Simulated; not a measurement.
**Run report: CH5NO2Zn, single-point calculation**

- system: CH5NO2Zn
- method: RKS PBE/def2-SVP

Some settings of this run were made unusual or wrong on purpose. The geometry comes from this level: PBE0-D4/def2-TZVP.

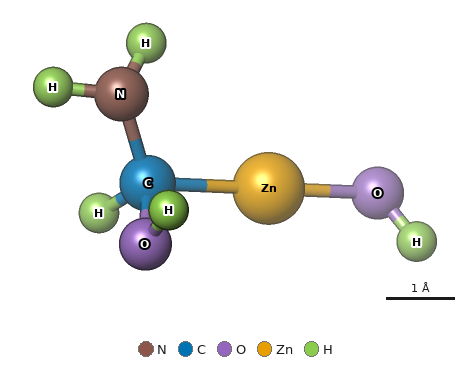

**Figure 1.** The structure (ball-and-stick view, seen at a tilt). Sticks mark near contacts. Bond lengths as drawn: C–H 1.10 Å, C–N 1.44 Å, C–O 1.43 Å, C–Zn 1.97 Å, H–N 1.01 Å, H–O 0.96 Å and O–Zn 1.78 Å.

Outcome:

- outcome: converged
- total energy: −55255.2193 eV
- SCF solution under orbital rotations: stable
- hardware: 4 threads of Arm Neoverse V1, 23 GiB of memory available, shared host
- wall time: 37 s (CPU time 2 min)
- peak memory: 0.24 GiB

A setting was made wrong on purpose: grid. The program still converged, but the numbers can't be taken as results for the intended system.

The input:
```yaml
crystal:
  periodic: [false, false, false]
  atoms:
    - {symbol: N, position_ang: [-0.289435, 0.929682, 1.311056]}
    - {symbol: C, position_ang: [-0.271365, -0.317902, 0.587973]}
    - {symbol: O, position_ang: [0.785448, -1.131201, 1.091582]}
    - {symbol: Zn, position_ang: [-0.043433, -0.118258, -1.356744]}
    - {symbol: O, position_ang: [0.140787, 0.060293, -3.118881]}
    - {symbol: H, position_ang: [-0.693466, 1.697276, 0.797172]}
    - {symbol: H, position_ang: [-0.753753, 0.850677, 2.208862]}
    - {symbol: H, position_ang: [-1.166468, -0.927708, 0.763156]}
    - {symbol: H, position_ang: [1.515820, -0.526711, 1.262460]}
    - {symbol: H, position_ang: [0.775854, -0.516168, -3.546647]}
basis:
  gaussian: {orbitals: def2-SVP, final_grid: {core_spheres: 1, valence_spheres: 1, degree: 1}}
hamiltonian: {xc: {name: PBE}}
```

Command:
```bash
dft run in.yaml --threads 4 --pin off --events-out ev --progress --plain --max-ram 10444MiB
```

Log:
```
Functional definition: PBE
  name "PBE"
  cite "Perdew, Burke & Ernzerhof, Phys. Rev. Lett. 77, 3865 (1996) doi:10.1103/PhysRevLett.77.3865"
  parent pbe
  parameter kappa = 0.804
  parameter beta = 0.06672455060314922
  exchange = pbe_x(kappa = kappa, mu = beta*pi^2/3)
  correlation = pbe_c(beta = beta)
1264 factors; their error is unknown
mean field evaluation 1: about -55075.5443 eV, gradient 1.0e2 eV
mean field evaluation 2: about -54932.9034 eV, gradient 2.5e2 eV
mean field evaluation 4: about -55092.7207 eV, gradient 3.4e1 eV
mean field evaluation 8: about -55094.9538 eV, gradient 2.6e-1 eV
mean field evaluation 16: about -55151.2356 eV, gradient 1.9e2 eV
mean field evaluation 32: about -55247.9730 eV, gradient 7.5e-4 eV
mean field evaluation 64: about -55182.8709 eV, gradient 1.5e2 eV
mean field evaluation 96: about -55255.1955 eV, gradient 5.9e-6 eV
mean field evaluation 128: about -55248.3850 eV, gradient 6.8e0 eV
mean field evaluation 160: about -55240.8173 eV, gradient 2.8e1 eV
mean field evaluation 192: about -55248.0148 eV, gradient 3.7e0 eV
mean field evaluation 224: about -55056.7369 eV, gradient 2.9e2 eV
mean field evaluation 256: about -55254.2388 eV, gradient 2.0e1 eV
mean field evaluation 288: about -55251.5592 eV, gradient 1.9e1 eV
mean field evaluation 320: about -55254.9892 eV, gradient 1.3e0 eV
a density is far from that of the atoms, so the factors are made again for it
1233 factors; integrals over basis functions are off by at most 9.6e-4 eV
mean field evaluation 352: about -55246.3000 eV, gradient 1.2e1 eV
mean field evaluation 384: about -55249.0650 eV, gradient 4.3e0 eV
mean field evaluation 416: about -55156.5264 eV, gradient 2.1e2 eV
mean field evaluation 448: about -55255.1884 eV, gradient 2.0e-5 eV
mean field evaluation 480: about -55066.4383 eV, gradient 2.8e2 eV
mean field evaluation 512: about -55255.1823 eV, gradient 5.3e-3 eV
mean field evaluation 544: about -55255.2192 eV, gradient 1.3e-3 eV
mean field evaluation 576: about -55254.0348 eV, gradient 1.9e1 eV
mean field evaluation 608: about -55255.1418 eV, gradient 1.3e0 eV
mean field evaluation 640: about -55255.1784 eV, gradient 8.2e-1 eV
mean field evaluation 672: about -55239.8037 eV, gradient 3.6e1 eV
mean field evaluation 704: about -55254.5963 eV, gradient 1.5e1 eV
mean field -55255.21916382 eV, -2030.5918509376 hartree, gradient 8.2e-6 eV, S^2 0.000000; 24 other end points of the search recorded, 0 dependent functions left out
reference -55255.21932096 eV, -2030.5918567124 hartree; 32, 32 occupied and 80, 80 virtual orbitals, 1233 factors
Total energy: -55255.21932096 eV, -2030.5918567124 hartree
```
